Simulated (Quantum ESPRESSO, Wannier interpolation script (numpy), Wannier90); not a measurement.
# Strain and the Hall conductivities of Mo, part 2 of 2

Aim: follow the Hall conductivities of Mo as the cell is strained.

Quantum ESPRESSO and Wannier90; PBE, plane waves, spinors with spin–orbit coupling; Wannier interpolation.

So far, spin Hall conductivity: step 6 (Berry-phase sums) -268.

### 9. Interpolation on dense meshes

Level of this step: Wannier interpolation of PBE plane-wave DFT on spinors with spin-orbit coupling, PseudoDojo norm-conserving fully relativistic potentials; rigid bands, intrinsic parts (Wannier interpolation script (numpy)).

The same sums are made on Wannier90's model.

berry.in reads:

```
seed = w
model = wannier90
reduce_mesh = true
fermi_energy = 21.47412
temperature = 300
threads = 4
electrons = 6
meshes = 36 36 36  78 78 78  114 114 114
outer_window = 14.02 61.97
frozen_window = 14.02 24.47
l_leaves_out = 2  # p shells of the metals
broadening = 0.05
```

Launch:

```bash
python berry.py berry.in
```

The log of the run:

```text
Wannier interpolation of Berry-phase quantities

 bands 38, functions 18, k-points 216 (6 6 6), neighbours 12
 states in the outer window: 30 to 36; frozen: 4 to 12
 subspace: Omega_I = 16.5845 A^2 [...]; least singular value of the projections 5.08e-02; [...]; share on the trial orbitals 0.9800
 total spread 19.8339 A^2
   n      centre (A)                     spread (A^2)
   1    0.0000    0.0001    0.8409     1.1554
   2   -0.7981    0.0004    0.0002     1.2229
   3    0.0000   -0.0001   -0.8409     1.1555
   4   -0.0002    0.0000   -0.8409     1.1555
   5   -0.7981    0.0005    0.0000     1.2229
   6    0.7981   -0.0003   -0.0002     1.2229
[...]
sums are averaged over 32 operations of the point group (16 with time reversal)
 Fermi level of the model for 6 electrons at 300 K: 21.4735 eV (-1 meV from the typed one)
 model ready after 10 s

 anomalous Hall conductivity at the Fermi level (S/cm)
   mesh            T = 0: yz          zx          xy    |  T: yz          zx          xy       seconds   points summed
   36   36   36          0.0         0.0         0.0  |         0.0         0.0         0.0      13.8     46656
   78   78   78          0.0         0.0         0.0  |         0.0         0.0         0.0      12.5     42336
  114  114  114          0.0         0.0         0.0  |         0.0         0.0         0.0      32.1    118800
 mesh 36 36 36: spin Hall z:xy x:yz y:zx    -303.8    -277.4    -304.0; orbital    4535.2    4890.2    4389.9; Nernst   0.000   0.000   0.000
 mesh 78 78 78: spin Hall z:xy x:yz y:zx    -306.9    -273.2    -305.1; orbital    4542.4    4892.4    4389.5; Nernst   0.000   0.000   0.000
 mesh 114 114 114: spin Hall z:xy x:yz y:zx    -307.3    -273.6    -305.6; orbital    4538.9    4892.0    4388.2; Nernst   0.000   0.000   0.000
 largest part removed by the averaging on the shifted mesh 36 36 36 (noise of model and mesh): ahc 0, shc 13, ohc 75

 at the Fermi level, T = 300 K: states below 6.000, density of states 0.621 /eV a cell
[...]
plasma energies xx yy zz (eV):    8.548    8.548    8.372
[...]
spin Hall conductivity ((hbar/e) S/cm); rows current, columns field
   x         0.0        0.0        0.0
             0.0        0.0     -273.6
             0.0      305.6        0.0
   y         0.0        0.0      273.6
             0.0        0.0        0.0
          -305.6        0.0        0.0
   z         0.0     -307.3        0.0
           307.3        0.0        0.0
             0.0        0.0        0.0
 orbital (atom-centred) Hall conductivity ((hbar/e) S/cm); rows current, columns field
   x         0.0        0.0        0.0
             0.0        0.0     4892.0
             0.0    -4388.2        0.0
   y         0.0        0.0    -4892.0
             0.0        0.0        0.0
          4388.2        0.0        0.0
   z         0.0     4538.9        0.0
         -4538.9        0.0        0.0
             0.0        0.0        0.0
[...]
done after 68 s
```

The job ended after 69 s (4 threads of Intel Xeon at 2.70GHz, shared host; peak memory 0.33 GiB).

The model follows the run's bands within 1.5 eV of the Fermi energy to 18 meV r.m.s. and 58 meV at worst, inside the 50 and 400 meV that were set as limits.

On the meshes from coarse to fine the spin Hall component z:xy at 300 K reads -304, -307 and -307 (hbar/e) S/cm. The last step changes it by under 1 %, so at the Fermi energy the sum has settled for this model.

### 10. Self-consistent run, Quantum ESPRESSO

The cell is changed (volume strain +0.060, counted from the unstrained cell), and the chain is run anew.

The cell differs from the one that the last finished run ended in (a 2.727 → 2.779 Å, b 2.727 → 2.779 Å, c 2.727 → 2.779 Å, α 111.1 → 109.5°, β 111.1 → 109.5°, γ 106.3 → 109.5°).

scf.in reads:

```
&control
  calculation = 'scf', prefix = 'w', outdir = './tmp', pseudo_dir = './pseudo'
/
&system
  ibrav = 0, nat = 1, ntyp = 1
  ecutwfc = 68
  occupations = 'smearing', smearing = 'fd', degauss = 0.003675
  nbnd = 29
  noncolin = .true., lspinorb = .true.
/
&electrons
  conv_thr = 1e-09, mixing_beta = 0.4, mixing_mode = 'plain', electron_maxstep = 100
/
CELL_PARAMETERS angstrom
 -1.60427411 1.60427411 1.60427411
 1.60427411 -1.60427411 1.60427411
 1.60427411 1.60427411 -1.60427411
ATOMIC_SPECIES
 Mo 1.0 Mo.upf
ATOMIC_POSITIONS crystal
 Mo 0.00000000 0.00000000 0.00000000
K_POINTS automatic
 9 9 9 0 0 0
```

Launch:

```bash
OMP_NUM_THREADS=1 mpirun -n 4 pw.x -nk 4 -in scf.in > scf.out
```

The log of the run:

```text
[excerpt: banner, timings and solver notes left out]
[banner, memory and clock lines left out]
     bravais-lattice index     =            0
     lattice parameter (alat)  =       5.2510  a.u.
     unit-cell volume          =     111.4531 (a.u.)^3
     number of atoms/cell      =            1
     number of atomic types    =            1
     number of electrons       =        14.00
     number of Kohn-Sham states=           29
[...]
The total energy is F=E-TS. E is the sum of the following terms:
     one-electron contribution =     -20.90939406 Ry
     hartree contribution      =      18.57091319 Ry
     xc contribution           =     -20.56599055 Ry
     ewald contribution        =    -117.64095716 Ry
     convergence has been achieved in   8 iterations
     XML data file, charge density, pseudopotentials, collected wavefunctions
                                        0.00s GPU  (     280 calls)
                                        0.00s GPU  (     280 calls)
[key lines of the parts left out:]
!    total energy              =    -140.54589492 Ry
the Fermi energy is    20.0448 ev
```

Run time: 7.8 s. Hardware: 4 MPI ranks; 29 s of CPU time.

Numbers from this step:

| Property | Result |
| --- | --- |
| Fermi energy | 20.04 eV |

The run, held to time reversal, converged; its Fermi energy lies at 20.04 eV on this program's zero.

### 11. Subspace and localisation

Wannier90 is run for this member, with up to 200 localisation steps.

w.win reads:

```
num_wann = 18
num_bands = 38
exclude_bands = 1-8
dis_win_max = 59.78
dis_froz_max = 23.04
dis_num_iter = 200
dis_conv_tol = 1e-7
dis_mix_ratio = 0.8
num_iter = 200
conv_tol = 1e-6
conv_window = 4
num_print_cycles = 50
guiding_centres = true
spinors = true
spn_formatted = true
write_u_matrices = true
begin projections
f=0.000000,0.000000,0.000000:s;p;d
end projections
begin unit_cell_cart
ang
 -1.60427411 1.60427411 1.60427411
 1.60427411 -1.60427411 1.60427411
 1.60427411 1.60427411 -1.60427411
end unit_cell_cart
begin atoms_frac
Mo 0.00000000 0.00000000 0.00000000
end atoms_frac
mp_grid = 6 6 6
begin kpoints
 0.0000000000 0.0000000000 0.0000000000
 0.0000000000 0.0000000000 0.1666666667
 0.0000000000 0.0000000000 0.3333333333
 ... (the rest of the uniform mesh)
end kpoints
```

Launch:

```bash
OMP_NUM_THREADS=1 mpirun -n 4 wannier90.x w > wannier90.out
```

The log of the run:

```text
[excerpt: banners, tables of k-points and intermediate centres left out]
                                    SYSTEM
                                    ------
                              Lattice Vectors (Ang)
                    a_1    -1.604274   1.604274   1.604274
                    a_2     1.604274  -1.604274   1.604274
                    a_3     1.604274   1.604274  -1.604274
                   Unit Cell Volume:      16.51565  (Ang^3)
                        Reciprocal-Space Vectors (Ang^-1)
                    b_1    -0.000000   1.958264   1.958264
[...]
 All done: wannier90 exiting
```

Read from the output:

```
gauge-invariant spread : 16.61 Å²
diagonal spread        : 0.008563 Å²
off-diagonal spread    : 3.081 Å²
total spread           : 19.70 Å²
```

Interpolated by postw90 (geninterp) along a path through the zone, the model misses the run's bands near the Fermi energy by 10 meV r.m.s. (40 meV at most).

### 12. Berry-phase sums

The same sums are made on Wannier90's model.

berry.in reads:

```
seed = w
model = wannier90
reduce_mesh = true
fermi_energy = 20.04482
temperature = 300
threads = 4
electrons = 6
meshes = 42 42 42  90 90 90  138 138 138
outer_window = 12.81 59.78
frozen_window = 12.81 23.04
l_leaves_out = 2  # p shells of the metals
broadening = 0.05
```

Launch:

```bash
python berry.py berry.in
```

The log of the run:

```text
Wannier interpolation of Berry-phase quantities

 bands 38, functions 18, k-points 216 (6 6 6), neighbours 12
 states in the outer window: 30 to 36; frozen: 4 to 12
 subspace: Omega_I = 16.6057 A^2 [...]; least singular value of the projections 6.13e-02; [...]; share on the trial orbitals 0.9793
 total spread 19.6953 A^2
   n      centre (A)                     spread (A^2)
   1    0.8222   -0.0003   -0.0005     1.1797
   2    0.8222    0.0002    0.0003     1.1798
   3    0.0005   -0.0002    0.8222     1.1797
   4    0.0003    0.0001   -0.8222     1.1797
   5   -0.8222    0.0002    0.0004     1.1797
   6   -0.8222   -0.0001   -0.0003     1.1797
[...]
sums are averaged over 96 operations of the point group (48 with time reversal)
 Fermi level of the model for 6 electrons at 300 K: 20.0572 eV (+12 meV from the typed one)
 model ready after 7 s

 anomalous Hall conductivity at the Fermi level (S/cm)
   mesh            T = 0: yz          zx          xy    |  T: yz          zx          xy       seconds   points summed
   42   42   42          0.0         0.0         0.0  |         0.0         0.0         0.0      28.3     74088
   90   90   90          0.0         0.0         0.0  |         0.0         0.0         0.0      10.1     25920
  138  138  138          0.0         0.0         0.0  |         0.0         0.0         0.0      28.8     78624
 mesh 42 42 42: spin Hall z:xy x:yz y:zx    -275.0    -275.0    -275.0; orbital    4411.0    4411.0    4411.0; Nernst   0.000   0.000   0.000
 mesh 90 90 90: spin Hall z:xy x:yz y:zx    -276.3    -276.3    -276.3; orbital    4410.7    4410.7    4410.7; Nernst   0.000   0.000   0.000
 mesh 138 138 138: spin Hall z:xy x:yz y:zx    -276.3    -276.3    -276.3; orbital    4412.1    4412.1    4412.1; Nernst   0.000   0.000   0.000
 largest part removed by the averaging on the shifted mesh 42 42 42 (noise of model and mesh): ahc 0, shc 9, ohc 56

 at the Fermi level, T = 300 K: states below 5.999, density of states 0.605 /eV a cell
[...]
plasma energies xx yy zz (eV):    7.885    7.885    7.885
[...]
spin Hall conductivity ((hbar/e) S/cm); rows current, columns field
   x         0.0        0.0        0.0
             0.0        0.0     -276.3
             0.0      276.3        0.0
   y         0.0        0.0      276.3
             0.0        0.0        0.0
          -276.3        0.0        0.0
   z         0.0     -276.3        0.0
           276.3        0.0        0.0
             0.0        0.0        0.0
 orbital (atom-centred) Hall conductivity ((hbar/e) S/cm); rows current, columns field
   x         0.0        0.0        0.0
             0.0        0.0     4412.1
             0.0    -4412.1        0.0
   y         0.0        0.0    -4412.1
             0.0        0.0        0.0
          4412.1        0.0        0.0
   z         0.0     4412.1        0.0
         -4412.1        0.0        0.0
             0.0        0.0        0.0
[...]
done after 74 s
```

Elapsed: 75 s, on 4 threads; peak memory 0.33 GiB; 3.5 min of CPU time.

The model follows the run's bands within 1.5 eV of the Fermi energy to 10 meV r.m.s. and 40 meV at worst, inside the 50 and 400 meV that were set as limits.

On the meshes from coarse to fine the spin Hall component z:xy at 300 K reads -275, -276 and -276 (hbar/e) S/cm. The last step changes it by under 1 %, so at the Fermi energy the sum has settled for this model.

### 13. The runs together

```tsv
run	spin Hall conductivity ((hbar/e) S/cm)	miss along the path near the Fermi energy, r.m.s. (eV)
unstrained	-268	0.013
axial strain +0.040	-307	0.0179
volume strain +0.060	-276	0.0103
```

The runs together, line z:xy. Table of spin Hall conductivity, z:xy by shift of the Fermi energy, zero at the neutral filling; values in (hbar/e) S/cm:

```tsv
shift of the Fermi energy (eV)	unstrained	axial strain +0.040	volume strain +0.060
-1.50	-276	-186	-149
-1.25	-337	-220	-329
-1.00	-403	-452	-416
-0.75	-359	-350	-385
-0.50	-322	-311	-347
-0.25	-287	-319	-301
0.00	-268	-307	-276
0.25	-248	-271	-252
0.50	-227	-239	-225
0.75	-214	-196	-208
1.00	-203	-117	-188
1.25	-161	-16.1	-90.5
1.50	165	234	173
```

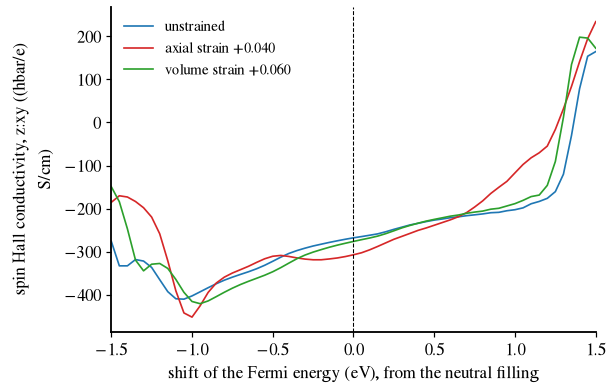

Spin Hall conductivity, z:xy against shift of the Fermi energy.

The three components z:xy, x:yz and y:zx, in (ħ/e) S/cm:

```tsv
run	z:xy	x:yz	y:zx
unstrained	-268	-268	-268
axial strain +0.040	-307	-274	-306
volume strain +0.060	-276	-276	-276
```

### 14. Summary of results

- spin Hall conductivity z:xy, unstrained: -268 (hbar/e) S/cm
- spin Hall conductivity z:xy, axial strain +0.040: -307 (hbar/e) S/cm
- spin Hall conductivity z:xy, volume strain +0.060: -276 (hbar/e) S/cm

What this shows: The component that moves most, z:xy, spans -307 to -268 (ħ/e) S/cm over the 3 runs whose values stand. Axial strain changes the main axis by the stated share at fixed volume. Only the intrinsic part is computed; wherever there are carriers, scattering adds side-jump and skew parts of either sign.

[Logs and program files are shortened in this print: banners, set-up blocks, solver, clock and traceback lines can be left out without a mark of their own.]

[Logs are printed without paths, hosts, clocks, repeated set-up lines and the standing remarks that a program may print on its own settings, such as how far it seeks lower states.]

[Hosts, paths, dates, database ids (printed as entryN), source tags and the programs' standing remarks are cut or masked in the printed files.]

[Where a cell is said to come from a database of computed structures, the database is the Materials Project.]

[Lattice constants of own cells that a recipe calls measured were typed without a cited source.]

[This study's Quantum ESPRESSO runs used version 7.5.]
